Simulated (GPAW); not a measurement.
# PbI2 (P-3m1): G0W0 with GPAW, start to end, part 2 of 2

Wanted: ground state, empty states, screening and self-energy for PbI2 (P-3m1).

GPAW 26.7.0; PBE and many-body steps on it, plane waves. Known limits of the many-body steps: not at the basis limit; no spin-orbit coupling; coarse k mesh.

So far. Step 3 (Bands along the symmetry lines): The gap is 2.196 eV, as in the run before at this level. Step 4 (Empty states on the mesh, 3×3×4 mesh, 815 bands): On this mesh the gap is 2.196 eV.

### Step 5. Screening and self-energy, 3×3×4 mesh, 374 bands, screening to 120 eV

G0W0 replaces the xc potential by the self-energy, built once from these orbitals. Only a window of levels is corrected, while the sums run over the empty bands that the input names.

This step: G0W0 on PBE, plane waves, PAW.

run.py

```python
import json
import numpy as np
from gpaw.mpi import world
from gpaw.response.g0w0 import G0W0

gw = G0W0('full.gpw',
    filename='gw',
    kpts=[0, 2],
    bands=(12, 16),
    ecut=120,
    nbands=374,
    integrate_gamma='WS',
    ppa=True)
gw.calculate()
res = {mode: {k: v for k, v in r.items() if k != 'sigma_eskwn'}
       for mode, r in gw.all_results.items()}

if world.rank == 0:
    with open('result.json', 'w') as f:
        json.dump(res, f, default=lambda x: x.tolist())
```

Command:

```console
mpirun -n 4 gpaw python run.py
```

Numbers of over 12 decimals in the logs are rounded to 6 here.

Log:

```text
Using integrator: PointIntegrator
FrequencyGridDescriptor(from 0.000+0.000j to 0.000+27.211j eV, 2 points)
Nonperiodic BCs:  [False False False]
Using integrator: PointIntegrator
FrequencyGridDescriptor(from 0.000+0.000j to 0.000+27.211j eV, 2 points)
Nonperiodic BCs:  [False False False]
  ___  _ _ _
 |   || | | |
 | | || | | |
 |__ ||_____|
 |___|

BZ k-points: Symmetries present (total): 12

  [... matrices ...]
36 k-points: 3 x 3 x 4 Monkhorst-Pack grid + [0.000000,0.000000,1/8]
10 k-points in the irreducible part of the Brillouin zone
       k-points in crystal coordinates                weights
   0:     0.00000000    0.00000000    0.00000000          1/36
   1:     0.00000000    0.00000000    0.25000000          2/36
   2:     0.00000000    0.00000000    0.50000000          1/36
   3:     0.33333333    0.00000000   -0.25000000          6/36
   4:     0.33333333    0.00000000    0.00000000          6/36
   5:     0.33333333    0.00000000    0.25000000          6/36
   6:     0.33333333    0.00000000    0.50000000          6/36
   7:     0.33333333    0.33333333    0.00000000          2/36
   8:     0.33333333    0.33333333    0.25000000          4/36
   9:     0.33333333    0.33333333    0.50000000          2/36

Distributing spins, k-points and bands (1 x 2 x 4) over 4 processes
Number of blocks: 1

Quasi particle states:
k-points (IBZ indices): [0, 2]
Band range: (12, 16)
  [... matrices ...]
Computational parameters:
Plane wave cut-off: 120 eV
Number of bands: 374
Coulomb cutoff: None
Broadening: 0.1 eV

fxc modes: GW
Kernel: RPA
Using Godby-Needs plasmon-pole approximation:
  Fitting energy: i*E0, E0 = 1.000 Hartree
Summing all q:

Calculating screened Coulomb potential
No Coulomb truncation
FrequencyGridDescriptor(from 0.000+0.000j to 0.000+27.211j eV, 2 points)
Removing empty qpoint cache files...

Calculating chi0 body with:
    Ground state adapter containing:
    Number of spins: 1
    Number of kpoints: 36
    Number of irreducible kpoints: 10
    Number of completely occupied states: 14
    Number of partially occupied states: 14
    Occupied states memory: 4.306640625 M / cpu

    Linear response parametrization:
    q_c: [0.0, 0.0, 0.0]
    Number of frequency points: 2
    Planewave cutoff: 120.0
    Number of bands: 374
    Number of planewaves: 379
    Broadening (eta): 1e-06
    comm.size: 4
    kncomm.size: 4
    blockcomm.size: 1

    Memory estimate of potentially large arrays:
        chi0_wGG: 4.383575 M / cpu
Integrating chi0 body.

Symmetries of q_c:
    Direct symmetries (Uq -> q): 12
    Indirect symmetries (TUq -> q): 0
In total 12 allowed symmetries.

  [... matrices ...]
10 groups of equivalent kpoints. 72.222222% reduction.

Integral kind: response function
Integrating chi0 head and wings.

Symmetries of q_c:
    Direct symmetries (Uq -> q): 12
    Indirect symmetries (TUq -> q): 0
In total 12 allowed symmetries.

  [... matrices ...]
10 groups of equivalent kpoints. 72.222222% reduction.

Integral kind: response function wings

Calculating chi0 body with:
    Ground state adapter containing:
    Number of spins: 1
    Number of kpoints: 36
    Number of irreducible kpoints: 10
    Number of completely occupied states: 14
    Number of partially occupied states: 14
    Occupied states memory: 4.306640625 M / cpu

[... the further q-points ...]

Results:
f:      Occupation numbers
eps:     KS-eigenvalues [eV]
vxc:     KS vxc [eV]
exx:     Exact exchange [eV]
sigma:   Self-energies [eV]
dsigma:  Self-energy derivatives
Z:       Renormalization factors
qp:      QP-energies [eV]

k-point 0 (0): (0.000, 0.000, 0.000)                GW
band       f     eps     vxc     exx   sigma  dsigma       Z      qp
                                                                   GW
  12   1.000   1.761 -14.513 -17.400   1.778  -0.275   0.784   0.891
  13   1.000   1.986 -14.620 -17.270   1.663  -0.273   0.786   1.210
  14   0.000   5.152 -11.101  -7.428  -3.378  -0.232   0.812   5.392
  15   0.000   6.051 -12.349  -8.498  -3.446  -0.239   0.807   6.378

k-point 1 (2): (0.000, 0.000, 0.500)                GW
band       f     eps     vxc     exx   sigma  dsigma       Z      qp
                                                                   GW
  12   1.000   1.938 -14.719 -17.517   1.719  -0.272   0.786   1.090
  13   1.000   2.718 -15.313 -17.194   1.056  -0.257   0.795   2.062
  14   0.000   4.914 -10.973  -7.319  -3.368  -0.227   0.815   5.147
  15   0.000   5.860 -12.015  -8.258  -3.391  -0.236   0.809   6.157
```

Run time: 3.7 min. Hardware: 4 MPI ranks of Arm Neoverse V1, shared host; peak memory 2.1 GiB; 15 min of CPU time.

Numbers from this step:

```
G0W0 gap on the points computed              : 3.085 eV
least direct G0W0 gap on the computed points : 3.085 eV
Z at the valence top                         : 0.7954
Z at the conduction bottom                   : 0.8148
starting gap on the mesh                     : 2.196 eV
k of the valence top                         : 0, 0, 0.5
k of the conduction bottom                   : 0, 0, 0.5
```

The gap on the mesh goes from 2.20 eV to 3.09 eV, a correction of +0.89 eV.

Limits: finite bands, cutoff and mesh; no spin-orbit coupling; coarse k mesh. v1 is the top filled band, c1 the lowest empty one. Levels before and after the correction, in eV, zero at the valence-band top of each column:

```
           conduction bottom  valence top
Kohn-Sham               2.20         0.00
     G0W0               3.09         0.00
```

```
                  level  energy (eV)
Kohn-Sham  (0 0 0.5) v2       -0.779
Kohn-Sham  (0 0 0.5) v1        0.000
Kohn-Sham  (0 0 0.5) c1        2.196
Kohn-Sham  (0 0 0.5) c2        3.143
     G0W0  (0 0 0.5) v2       -0.971
     G0W0  (0 0 0.5) v1        0.000
     G0W0  (0 0 0.5) c1        3.085
     G0W0  (0 0 0.5) c2        4.095
```

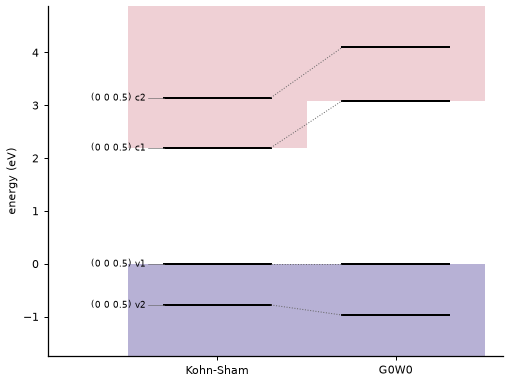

Levels before and after the correction. Shaded: valence and conduction bands.

### Step 6. Where the time went

Times are wall times on 4 MPI ranks of Arm Neoverse V1, shared host, good to a factor of about two.

```
                          step     time  share  memory (GiB)
                  ground state    9.1 s    3 %          0.71
bands along the symmetry lines     25 s    8 %          0.83
      empty states on the mesh     70 s   21 %           3.2
     screening and self-energy  3.7 min   68 %           2.1
```

### Step 7. Outcome

- PBE gap: 2.20 eV, direct
- G0W0 gap on the mesh: 3.09 eV
- GW settings: 3×3×4 mesh, 374 bands, screening to 120 eV, Godby-Needs plasmon pole
- known limits: not at the basis limit; no spin-orbit coupling; coarse k mesh

G0W0 moves the gap on the mesh from 2.20 eV to 3.09 eV (+0.89 eV), with Z of 0.80 and 0.81 at the edges. Only 2 of the mesh's irreducible points were corrected, so a valley elsewhere could overtake. The dearest step here is «screening and self-energy». Bands and cutoff are finite, so the gap is not at the basis limit. The miss can reach some tenths of an eV and take either sign; the mesh is an error of its own. These stock PAW sets were not made for GW; the filled d or f shell of I lies in the frozen core, which bears on start and correction. In the G0W0 run levels were corrected at 2 k points alone, so a gap called «on the mesh» is the least over those, and an edge elsewhere would be missed. The 3×3×4 mesh is coarse for this cell, which bears on the long-range parts of exchange and screening. Where an edge is built on 6p states of lead, bismuth or thallium, scalar-relativistic gaps usually stand too wide, by a few tenths to over one eV. The many-body steps are scalar-relativistic: spin-orbit coupling is not in them.

[Paths, hosts, dates, memory and timing lines, banners, echoed tables and standing remarks are left out of the program output.]

[Logs are printed without paths, hosts, clocks, repeated set-up lines and the standing remarks that a program may print on its own settings, such as how far it seeks lower states.]

[Runs of the session that timed out or met a known fault of the program may be left out.]

[Hosts, paths, dates, database ids (printed as entryN), source tags and the programs' standing remarks are cut or masked in the printed files.]
